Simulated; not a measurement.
# CH6AlBO: single points with varied inputs

How do the results and run time of CH6AlBO respond when the settings are drawn wide?

Computed with an electronic-structure code, Gaussian basis. Level: the settings change from run to run.

## Step 1: The molecule

The geometry comes from an earlier relaxation with PBE0-D4 in a triple-zeta def2 set; it is a stationary point, not always the lowest conformer.

SMILES `C[BH][AlH][OH]`, 10 atoms, charge 0, spin multiplicity 1.

Atoms are counted from 1 here; the program's logs count them from 0.

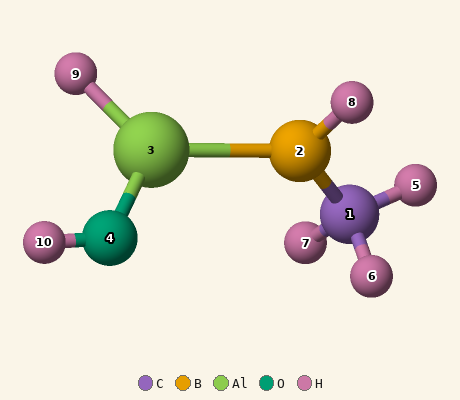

The geometry (carbon purple, boron amber, aluminium green, oxygen teal, hydrogen pink); atoms are numbered from 1 in the order of the file.

## Step 2: MP2/def2-TZVPP

This run has high accuracy.

in.yaml reads:

```yaml
crystal:
  periodic: [false, false, false]
  atoms:
    - {symbol: C, position_ang: [-1.353493, 0.042658, -1.154096]}
    - {symbol: B, position_ang: [-0.762344, -0.423211, 0.207279]}
    - {symbol: Al, position_ang: [1.298872, -0.374743, 0.749368]}
    - {symbol: O, position_ang: [1.921473, 1.123511, 1.277493]}
    - {symbol: H, position_ang: [-2.288428, -0.444154, -1.443590]}
    - {symbol: H, position_ang: [-1.629077, 1.090409, -0.927220]}
    - {symbol: H, position_ang: [-0.675385, 0.088966, -2.007405]}
    - {symbol: H, position_ang: [-1.566982, -0.775537, 1.033097]}
    - {symbol: H, position_ang: [2.308717, -1.613389, 0.713558]}
    - {symbol: H, position_ang: [2.829846, 1.234389, 1.554518]}
basis:
  gaussian: {orbitals: def2-TZVPP}
hamiltonian: {xc: {name: HF}}
correlation: {method: mp2}
accuracy: high
```

Run with:

```bash
$ dft run in.yaml --threads 2 --pin off --events-out ev --progress --plain --max-ram 4352MiB
```

Log:

```text
Functional definition: HF
  name "HF"
  cite "Fock, Z. Phys. 61, 126 (1930) doi:10.1007/BF01340294"
  parent pbe
  exchange = exact_x
  correlation = 0
3815 factors; integrals over basis functions are off by at most 3.9e-8 eV
mean field evaluation 1: about -10414.8679 eV, gradient 4.7e1 eV
mean field evaluation 2: about -10414.9752 eV, gradient 4.7e1 eV
mean field evaluation 4: about -10419.6545 eV, gradient 4.1e0 eV
mean field evaluation 8: about -10419.7338 eV, gradient 2.4e-1 eV
mean field evaluation 16: about -10419.7343 eV, gradient 2.5e-8 eV
mean field -10419.73430986 eV, -382.9181731378 hartree, gradient 2.7e-8 eV, S^2 0.000000; 0 other end points of the search recorded, 0 dependent functions left out
8 core orbitals not correlated: weight in the atoms' cores, before any rotation towards them, 1.000 or more for the frozen orbitals, at most 0.000 for the correlated occupied ones
reference -10419.73430986 eV, -382.9181731378 hartree; 11, 11 occupied and 200, 200 virtual orbitals, 3815 factors
second order -16.22654028 eV of doubles, -0.00000000 eV of singles
Total energy: -10435.96085014 eV, -383.5144874942 hartree
```

Run time: 12 s. Hardware: 2 threads of Arm Neoverse V2, shared host; peak memory 1.1 GiB.

## Step 3: PBEsol/def2-TZVPD

Options: D3(BJ) dispersion, high accuracy.

in.yaml: that of step 2 with these lines changed.

```diff
@@ -14,5 +14,5 @@
 basis:
-  gaussian: {orbitals: def2-TZVPP}
-hamiltonian: {xc: {name: HF}}
-correlation: {method: mp2}
+  gaussian: {orbitals: def2-TZVPD}
+hamiltonian: {xc: {name: PBEsol}, dispersion: d3bj}
 accuracy: high
+output: {forces: true}
```

The command is unchanged.

Log:

```text
Functional definition: PBEsol
  name "PBEsol"
  cite "Perdew et al., Phys. Rev. Lett. 100, 136406 (2008) doi:10.1103/PhysRevLett.100.136406"
  cite "Perdew, Burke & Ernzerhof, Phys. Rev. Lett. 77, 3865 (1996) doi:10.1103/PhysRevLett.77.3865"
  parent pbesol
  exchange = pbesol_x
  correlation = pbesol_c
3499 factors; integrals over basis functions are off by at most 3.7e-9 eV
mean field evaluation 1: about -10403.7095 eV, gradient 8.9e1 eV
mean field evaluation 2: about -10323.5570 eV, gradient 1.9e2 eV
mean field evaluation 4: about -10418.8988 eV, gradient 1.7e1 eV
mean field evaluation 8: about -10419.5718 eV, gradient 3.9e-1 eV
mean field evaluation 16: about -10419.5722 eV, gradient 1.1e-4 eV
mean field -10419.57222672 eV, -382.9122166922 hartree, gradient 2.3e-8 eV, S^2 0.000000; 0 other end points of the search recorded, 0 dependent functions left out
the calculation of the forces begins
reference -10419.57223269 eV, -382.9122169116 hartree; 19, 19 occupied and 192, 192 virtual orbitals, 3499 factors
Total energy: -10419.63503062 eV, -382.9145246928 hartree
Atom 0 at    -1.353493     0.042658    -1.154096 Å, force     0.208674    -0.266001     0.273700 eV/Å
Atom 1 at    -0.762344    -0.423211     0.207279 Å, force     0.122698     0.154291    -0.187175 eV/Å
Atom 2 at     1.298872    -0.374743     0.749368 Å, force    -0.203029    -0.136582    -0.086967 eV/Å
Atom 3 at     1.921473     1.123511     1.277493 Å, force    -0.540894     0.169580    -0.109560 eV/Å
Atom 4 at    -2.288428    -0.444154    -1.443590 Å, force    -0.309357    -0.122745    -0.074341 eV/Å
Atom 5 at    -1.629077     1.090409    -0.927220 Å, force    -0.079324     0.292375     0.079765 eV/Å
Atom 6 at    -0.675385     0.088966    -2.007405 Å, force     0.207299     0.044903    -0.256865 eV/Å
Atom 7 at    -1.566982    -0.775537     1.033097 Å, force    -0.156432    -0.084061     0.166249 eV/Å
Atom 8 at     2.308717    -1.613389     0.713558 Å, force     0.113419    -0.132232    -0.001255 eV/Å
Atom 9 at     2.829846     1.234389     1.554518 Å, force     0.636945     0.080472     0.196448 eV/Å
Dipole moment:    -0.009165    -0.012864    -0.123435 e Å
```

It took 16 s on 2 threads of Arm Neoverse V2, shared host; peak memory 1.1 GiB.

Largest force 0.671 eV/Å, dipole 0.60 D.

## Step 4: B97/aug-cc-pVDZ

Set apart from the defaults: atoms shaken by 0.15 Å, a grid of angular degree 23, finite nuclei, the search for lower states set to off.

in.yaml reads:

```yaml
crystal:
  periodic: [false, false, false]
  atoms:
    - {symbol: C, position_ang: [-1.483834, 0.283839, -1.235934]}
    - {symbol: B, position_ang: [-0.523489, -0.236291, 0.167166]}
    - {symbol: Al, position_ang: [1.233624, -0.457628, 0.819650]}
    - {symbol: O, position_ang: [2.005090, 1.243907, 1.092332]}
    - {symbol: H, position_ang: [-2.027801, -0.643419, -1.508916]}
    - {symbol: H, position_ang: [-1.881220, 1.074636, -0.784596]}
    - {symbol: H, position_ang: [-0.583053, 0.122631, -1.812917]}
    - {symbol: H, position_ang: [-1.629586, -0.689251, 1.028633]}
    - {symbol: H, position_ang: [2.347670, -1.497613, 0.975462]}
    - {symbol: H, position_ang: [3.138783, 1.065507, 1.445637]}
basis:
  gaussian: {orbitals: aug-cc-pVDZ, final_grid: {core_spheres: 8, valence_spheres: 7, degree: 23}, nuclear_model: gaussian}
hamiltonian: {xc: {name: B97}}
scf: {lower_state_search: off}
output: {forces: true}
```

Same command.

Log:

```text
Functional definition: B97
  name "B97"
  cite "Becke, J. Chem. Phys. 107, 8554 (1997) doi:10.1063/1.475007"
  parameter cx = 0.1943
  parameter cx0 = 0.8094
  parameter cx1 = 0.5073
  parameter cx2 = 0.7481
  parameter css0 = 0.1737
  parameter css1 = 2.3487
  parameter css2 = -2.4868
  parameter cos0 = 0.9454
  parameter cos1 = 0.7471
  parameter cos2 = -4.5961
  exchange = spin_sum(e_x_unif_s*poly(b97_u_x, cx0, cx1, cx2)) + cx*exact_x
  correlation = spin_sum(e_c_pw_same_spin*poly(b97_u_same, css0, css1, css2))
      + integral(e_c_pw_opposite_spin*poly(b97_u_opposite, cos0, cos1, cos2))
these checks for a lower state are left out or cut short: stability, starts, cluster_reference, orbital_swaps, neighbouring_geometries, increment
1329 factors; their error is unknown
mean field evaluation 1: about -10437.2790 eV, gradient 7.6e1 eV
mean field evaluation 2: about -10360.0484 eV, gradient 1.7e2 eV
mean field evaluation 4: about -10449.7365 eV, gradient 1.2e1 eV
mean field evaluation 8: about -10450.0867 eV, gradient 7.7e-2 eV
mean field evaluation 16: about -10450.1078 eV, gradient 1.7e-3 eV
mean field -10450.10783459 eV, -384.0343795837 hartree, gradient 4.1e-6 eV, S^2 0.000000; 0 other end points of the search recorded, 0 dependent functions left out
the calculation of the forces begins
reference -10450.10788673 eV, -384.0343814997 hartree; 19, 19 occupied and 131, 131 virtual orbitals, 1329 factors
Total energy: -10450.10788673 eV, -384.0343814997 hartree
Atom 0 at    -1.483834     0.283839    -1.235934 Å, force     4.996167    -6.851000     0.630302 eV/Å
Atom 1 at    -0.523489    -0.236291     0.167166 Å, force    -8.079313    -0.796838    -0.629021 eV/Å
Atom 2 at     1.233624    -0.457628     0.819650 Å, force     4.234444     2.424529     1.122728 eV/Å
Atom 3 at     2.005090     1.243907     1.092332 Å, force     4.491611    -2.369277     1.524114 eV/Å
Atom 4 at    -2.027801    -0.643419    -1.508916 Å, force    -0.855052     0.739465     0.545059 eV/Å
Atom 5 at    -1.881220     1.074636    -0.784596 Å, force    -2.120711     4.104624     0.884268 eV/Å
Atom 6 at    -0.583053     0.122631    -1.812917 Å, force    -0.019554     2.025076    -1.541799 eV/Å
Atom 7 at    -1.629586    -0.689251     1.028633 Å, force     2.450770     0.863737    -1.039662 eV/Å
Atom 8 at     2.347670    -1.497613     0.975462 Å, force     0.303551    -0.976284     0.145211 eV/Å
Atom 9 at     3.138783     1.065507     1.445637 Å, force    -5.401914     0.835970    -1.641200 eV/Å
Dipole moment:     0.004048    -0.396131    -0.021671 e Å
Checks for a lower state left out: stability, starts, cluster_reference, orbital_swaps, neighbouring_geometries, increment
```

It took 2 s on 2 threads of Arm Neoverse V2, shared host.

Largest force 8.503 eV/Å, dipole 1.91 D.

## Step 5: B2GP-PLYP/aug-pcseg-2

Set apart from the defaults: multiplicity 3, a grid of angular degree 47, a point charge of 0.50 e beside it.

in.yaml reads:

```yaml
crystal:
  periodic: [false, false, false]
  atoms:
    - {symbol: C, position_ang: [-1.353493, 0.042658, -1.154096]}
    - {symbol: B, position_ang: [-0.762344, -0.423211, 0.207279]}
    - {symbol: Al, position_ang: [1.298872, -0.374743, 0.749368]}
    - {symbol: O, position_ang: [1.921473, 1.123511, 1.277493]}
    - {symbol: H, position_ang: [-2.288428, -0.444154, -1.443590]}
    - {symbol: H, position_ang: [-1.629077, 1.090409, -0.927220]}
    - {symbol: H, position_ang: [-0.675385, 0.088966, -2.007405]}
    - {symbol: H, position_ang: [-1.566982, -0.775537, 1.033097]}
    - {symbol: H, position_ang: [2.308717, -1.613389, 0.713558]}
    - {symbol: H, position_ang: [2.829846, 1.234389, 1.554518]}
basis:
  gaussian: {orbitals: aug-pcseg-2, final_grid: {core_spheres: 20, valence_spheres: 16, degree: 47}, point_charges: [{charge: 0.50, position_ang: [5.897, -0.162, 0.880]}]}
magnetization: {spin_polarized: true, initial_magnetization: 2}
hamiltonian: {xc: {name: B2GP-PLYP}}
output: {forces: true}
```

Same command.

Log:

```text
Functional definition: B2GP-PLYP
  name "B2GP-PLYP"
  cite "Karton, Tarnopolsky, Lamère, Schatz & Martin, J. Phys. Chem. A 112, 12868 (2008) doi:10.1021/jp801805p"
  cite "Becke, Phys. Rev. A 38, 3098 (1988) doi:10.1103/PhysRevA.38.3098"
  cite "Lee, Yang & Parr, Phys. Rev. B 37, 785 (1988) doi:10.1103/PhysRevB.37.785"
  parameter a = 0.65
  parameter c = 0.36
  exchange = (1 - a)*b88_x + a*exact_x
  correlation = (1 - c)*lyp_c + c*(mp2_os + mp2_ss)
1978 factors; integrals over basis functions are off by at most 8.7e-4 eV
mean field evaluation 1: about -10430.7490 eV, gradient 4.5e1 eV
mean field evaluation 2: about -10430.8182 eV, gradient 4.4e1 eV
mean field evaluation 4: about -10439.1875 eV, gradient 5.6e0 eV
mean field evaluation 8: about -10439.3902 eV, gradient 5.2e-1 eV
mean field evaluation 16: about -10439.4004 eV, gradient 4.2e-3 eV
mean field -10439.40038707 eV, -383.6408881452 hartree, gradient 8.6e-6 eV, S^2 2.008377; 0 other end points of the search recorded, 0 dependent functions left out
8 core orbitals not correlated: weight in the atoms' cores, before any rotation towards them, 1.000 or more for the frozen orbitals, at most 0.000 for the correlated occupied ones
reference -10439.40055385 eV, -383.6408942743 hartree; 12, 10 occupied and 306, 308 virtual orbitals, 1978 factors
second order -18.39023974 eV of doubles, -0.00000000 eV of singles
the calculation of the forces begins
Total energy: -10446.02104016 eV, -383.8841926585 hartree
Atom 0 at    -1.353493     0.042658    -1.154096 Å, force     0.755827     1.668043    -0.256430 eV/Å
Atom 1 at    -0.762344    -0.423211     0.207279 Å, force    -1.677331    -0.810771    -0.310412 eV/Å
Atom 2 at     1.298872    -0.374743     0.749368 Å, force    -0.078936     0.035136     0.319330 eV/Å
Atom 3 at     1.921473     1.123511     1.277493 Å, force     0.087030    -0.325809    -0.187888 eV/Å
Atom 4 at    -2.288428    -0.444154    -1.443590 Å, force     0.352917    -0.416456     0.191221 eV/Å
Atom 5 at    -1.629077     1.090409    -0.927220 Å, force    -0.034888    -0.227543    -0.488951 eV/Å
Atom 6 at    -0.675385     0.088966    -2.007405 Å, force    -0.244116    -0.079961    -0.097914 eV/Å
Atom 7 at    -1.566982    -0.775537     1.033097 Å, force     1.147649    -0.142320     0.833135 eV/Å
Atom 8 at     2.308717    -1.613389     0.713558 Å, force    -0.223762     0.239940    -0.034310 eV/Å
Atom 9 at     2.829846     1.234389     1.554518 Å, force    -0.108654     0.098171     0.047089 eV/Å
Dipole moment:     0.169056    -0.053585    -0.044015 e Å
```

It took 1.8 min on 2 threads of Arm Neoverse V2, shared host; peak memory 1.9 GiB.

Largest force 1.889 eV/Å, dipole 0.88 D, ⟨S²⟩ 2.008.

## Step 6: B97M-V/def2-SVP

Set apart from the defaults: multiplicity 3, a point charge of 2.00 e beside it.

in.yaml: that of step 5 with these lines changed.

```diff
@@ -14,5 +14,5 @@
 basis:
-  gaussian: {orbitals: aug-pcseg-2, final_grid: {core_spheres: 20, valence_spheres: 16, degree: 47}, point_charges: [{charge: 0.50, position_ang: [5.897, -0.162, 0.880]}]}
+  gaussian: {orbitals: def2-SVP, point_charges: [{charge: 2.00, position_ang: [5.830, -0.062, 0.332]}]}
 magnetization: {spin_polarized: true, initial_magnetization: 2}
-hamiltonian: {xc: {name: B2GP-PLYP}}
+hamiltonian: {xc: {name: B97M-V}}
 output: {forces: true}
```

Same command.

Log:

```text
Functional definition: B97M-V
  name "B97M-V"
  cite "Mardirossian & Head-Gordon, J. Chem. Phys. 142, 074111 (2015) doi:10.1063/1.4907719"
  cite "Becke, J. Chem. Phys. 107, 8554 (1997) doi:10.1063/1.475007"
  cite "Vydrov & Van Voorhis, J. Chem. Phys. 133, 244103 (2010) doi:10.1063/1.3521275"
  # Of w^i u^j: cxij and so on, Table III.
  parameter cx00 = 1.000
  parameter cx01 = 1.308
  parameter cx02 = 1.901
  parameter cx10 = 0.416
  parameter cx11 = 3.070
  parameter css00 = 1.000
  parameter css02 = -1.855
  parameter css10 = -5.668
  parameter css32 = -20.497
  parameter css42 = -20.364
  parameter cos00 = 1.000
  parameter cos01 = 1.573
  parameter cos03 = -6.298
  parameter cos10 = 2.535
  parameter cos32 = -6.427
  parameter b = 6.0
  parameter c = 0.01
  gx(w, u) = cx00 + cx01*u + cx02*u^2 + (cx10 + cx11*u)*w
  gss(w, u) = css00 + css02*u^2 + css10*w + (css32*w^3 + css42*w^4)*u^2
  gos(w, u) = cos00 + cos01*u + cos03*u^3 + cos10*w + cos32*w^3*u^2
  exchange = spin_sum(e_x_unif_s*gx(b97_w, b97_u_x))
  correlation = spin_sum(e_c_pw_mod_same_spin*gss(b97_w, b97_u_same))
      + integral(e_c_pw_mod_opposite_spin*gos(b97_w_opposite, b97_u_opposite)) + vv10(b, c)
996 factors; their error is unknown
mean field evaluation 1: about -10435.4573 eV, gradient 4.8e1 eV
mean field evaluation 2: about -10378.5273 eV, gradient 1.1e2 eV
mean field evaluation 4: about -10443.7725 eV, gradient 1.5e1 eV
mean field evaluation 8: about -10445.4924 eV, gradient 2.0e-1 eV
mean field evaluation 16: about -10445.4589 eV, gradient 1.6e-3 eV
mean field evaluation 32: about -10444.8657 eV, gradient 5.8e0 eV
mean field -10445.45889703 eV, -383.8635342797 hartree, gradient 2.0e-5 eV, S^2 2.005024; 6 other end points of the search recorded, 0 dependent functions left out
the calculation of the forces begins
reference -10445.45896053 eV, -383.8635366129 hartree; 20, 18 occupied and 70, 72 virtual orbitals, 996 factors
Total energy: -10445.45896053 eV, -383.8635366129 hartree
Atom 0 at    -1.353493     0.042658    -1.154096 Å, force     1.191700     1.188923     0.439920 eV/Å
Atom 1 at    -0.762344    -0.423211     0.207279 Å, force    -1.276998    -0.273902    -1.153790 eV/Å
Atom 2 at     1.298872    -0.374743     0.749368 Å, force    -0.699038    -0.122135     0.194750 eV/Å
Atom 3 at     1.921473     1.123511     1.277493 Å, force     0.063039    -0.175005    -0.413102 eV/Å
Atom 4 at    -2.288428    -0.444154    -1.443590 Å, force     0.001281    -0.650145     0.059851 eV/Å
Atom 5 at    -1.629077     1.090409    -0.927220 Å, force    -0.004636     0.016880    -0.308627 eV/Å
Atom 6 at    -0.675385     0.088966    -2.007405 Å, force    -0.109380    -0.009039    -0.452938 eV/Å
Atom 7 at    -1.566982    -0.775537     1.033097 Å, force     0.773566    -0.211755     1.352462 eV/Å
Atom 8 at     2.308717    -1.613389     0.713558 Å, force     0.269645     0.138287    -0.195247 eV/Å
Atom 9 at     2.829846     1.234389     1.554518 Å, force     0.184152     0.222475     0.446095 eV/Å
Dipole moment:    -0.773554    -0.081456    -0.225835 e Å
```

It took 15 s on 2 threads of Arm Neoverse V2, shared host.

Largest force 1.743 eV/Å, dipole 3.89 D, ⟨S²⟩ 2.005.

## Step 7: r2SCANh/aug-cc-pVDZ

This run has charge +1, multiplicity 2, relativity set to scalar, high accuracy.

in.yaml: that of step 6 with these lines changed.

```diff
@@ -14,5 +14,7 @@
 basis:
-  gaussian: {orbitals: def2-SVP, point_charges: [{charge: 2.00, position_ang: [5.830, -0.062, 0.332]}]}
-magnetization: {spin_polarized: true, initial_magnetization: 2}
-hamiltonian: {xc: {name: B97M-V}}
+  gaussian: {orbitals: aug-cc-pVDZ}
+total_charge: 1
+magnetization: {spin_polarized: true, initial_magnetization: 1}
+hamiltonian: {xc: {name: r2SCANh}, pseudopotentials: {relativity: scalar}}
+accuracy: high
 output: {forces: true}
```

Same command.

Log:

```text
Functional definition: r2SCANh
  name "r2SCANh"
  cite "Bursch, Neugebauer, Ehlert & Grimme, J. Chem. Phys. 156, 134105 (2022) doi:10.1063/5.0086040"
  cite "Furness, Kaplan, Ning, Perdew & Sun, J. Phys. Chem. Lett. 11, 8208 (2020) doi:10.1021/acs.jpclett.0c02405"
  cite "Furness, Kaplan, Ning, Perdew & Sun, J. Phys. Chem. Lett. 11, 9248 (2020) doi:10.1021/acs.jpclett.0c03077"
  parent r2scan
  parameter a = 0.1
  parameter k0 = 0.174
  parameter k1 = 0.065
  parameter a1 = 4.9479
  exchange = (1 - a)*r2scan_x(k0 = k0, k1 = k1, a1 = a1) + a*exact_x
  correlation = r2scan_c
2952 factors; integrals over basis functions are off by at most 3.7e-9 eV
mean field evaluation 1: about -10432.4431 eV, gradient 7.4e1 eV
mean field evaluation 2: about -10308.2091 eV, gradient 1.4e2 eV
mean field evaluation 4: about -10454.6148 eV, gradient 1.5e1 eV
mean field evaluation 8: about -10456.2281 eV, gradient 8.2e-1 eV
mean field evaluation 16: about -10456.2347 eV, gradient 1.6e-3 eV
mean field -10456.23469379 eV, -384.2595375062 hartree, gradient 7.1e-8 eV, S^2 0.764606; 0 other end points of the search recorded, 0 dependent functions left out
the calculation of the forces begins
reference -10456.23470258 eV, -384.2595378295 hartree; 19, 18 occupied and 131, 132 virtual orbitals, 2952 factors
Total energy: -10456.23470258 eV, -384.2595378295 hartree
Relativity: scalar
Atom 0 at    -1.353493     0.042658    -1.154096 Å, force     1.616596     0.118045     0.663098 eV/Å
Atom 1 at    -0.762344    -0.423211     0.207279 Å, force    -3.213064     0.070958    -1.851936 eV/Å
Atom 2 at     1.298872    -0.374743     0.749368 Å, force     1.823924     0.967684     0.831772 eV/Å
Atom 3 at     1.921473     1.123511     1.277493 Å, force    -0.752922    -0.753494    -0.399198 eV/Å
Atom 4 at    -2.288428    -0.444154    -1.443590 Å, force    -0.156488    -0.460249     0.193829 eV/Å
Atom 5 at    -1.629077     1.090409    -0.927220 Å, force     0.030635     0.250925     0.101999 eV/Å
Atom 6 at    -0.675385     0.088966    -2.007405 Å, force    -0.020407     0.087514    -0.332163 eV/Å
Atom 7 at    -1.566982    -0.775537     1.033097 Å, force     0.723346    -0.154861     0.851577 eV/Å
Atom 8 at     2.308717    -1.613389     0.713558 Å, force    -0.319360    -0.422172    -0.204119 eV/Å
Atom 9 at     2.829846     1.234389     1.554518 Å, force     0.267741     0.295649     0.145141 eV/Å
Dipole moment:    -0.194932    -0.491194    -0.161896 e Å
```

Run time: 29 s. Hardware: 2 threads of Arm Neoverse V2, shared host; peak memory 1.1 GiB.

Largest force 3.709 eV/Å, ⟨S²⟩ 0.765.

## Step 8: CAM-B3LYP/6-31G

This run has charge +1, multiplicity 2.

in.yaml: that of step 7 with these lines changed.

```diff
@@ -14,7 +14,5 @@
 basis:
-  gaussian: {orbitals: aug-cc-pVDZ}
+  gaussian: {orbitals: 6-31G}
 total_charge: 1
 magnetization: {spin_polarized: true, initial_magnetization: 1}
-hamiltonian: {xc: {name: r2SCANh}, pseudopotentials: {relativity: scalar}}
-accuracy: high
-output: {forces: true}
+hamiltonian: {xc: {name: CAM-B3LYP}}
```

The command is unchanged.

Log:

```text
Functional definition: CAM-B3LYP
  name "CAM-B3LYP"
  cite "Yanai, Tew & Handy, Chem. Phys. Lett. 393, 51 (2004) doi:10.1016/j.cplett.2004.06.011"
  cite "Iikura, Tsuneda, Yanai & Hirao, J. Chem. Phys. 115, 3540 (2001) doi:10.1063/1.1383587"
  cite "Becke, Phys. Rev. A 38, 3098 (1988) doi:10.1103/PhysRevA.38.3098"
  cite "Lee, Yang & Parr, Phys. Rev. B 37, 785 (1988) doi:10.1103/PhysRevB.37.785"
  cite "Vosko, Wilk & Nusair, Can. J. Phys. 58, 1200 (1980) doi:10.1139/p80-159"
  parameter alpha = 0.19
  parameter beta = 0.46
  parameter omega = 0.33/bohr
  parameter ac = 0.81
  # Exact exchange under (alpha + beta erf(omega r))/r, Becke's under what is left of 1/r.
  exchange = (1 - alpha - beta)*b88_x + beta*b88_x_sr(omega) + alpha*exact_x + beta*exact_x_lr(omega)
  correlation = (1 - ac)*vwn5_c + ac*lyp_c
658 factors; integrals over basis functions are off by at most 2.9e-4 eV
303 factors; integrals over basis functions are off by at most 6.6e-6 eV
mean field evaluation 1: about -10427.5875 eV, gradient 6.0e1 eV
mean field evaluation 2: about -10366.3917 eV, gradient 1.2e2 eV
mean field evaluation 4: about -10441.7997 eV, gradient 7.3e0 eV
mean field evaluation 8: about -10442.1903 eV, gradient 4.3e-1 eV
mean field evaluation 16: about -10442.1924 eV, gradient 3.2e-3 eV
mean field -10442.19238670 eV, -383.7434922390 hartree, gradient 4.8e-5 eV, S^2 0.762034; 0 other end points of the search recorded, 0 dependent functions left out
reference -10442.19251185 eV, -383.7434968384 hartree; 19, 18 occupied and 33, 34 virtual orbitals, 658 factors
Total energy: -10442.19251185 eV, -383.7434968384 hartree
```

It took 1.9 s on 2 threads of Arm Neoverse V2, shared host.

⟨S²⟩ 0.762.

[end of part 1 of 2]
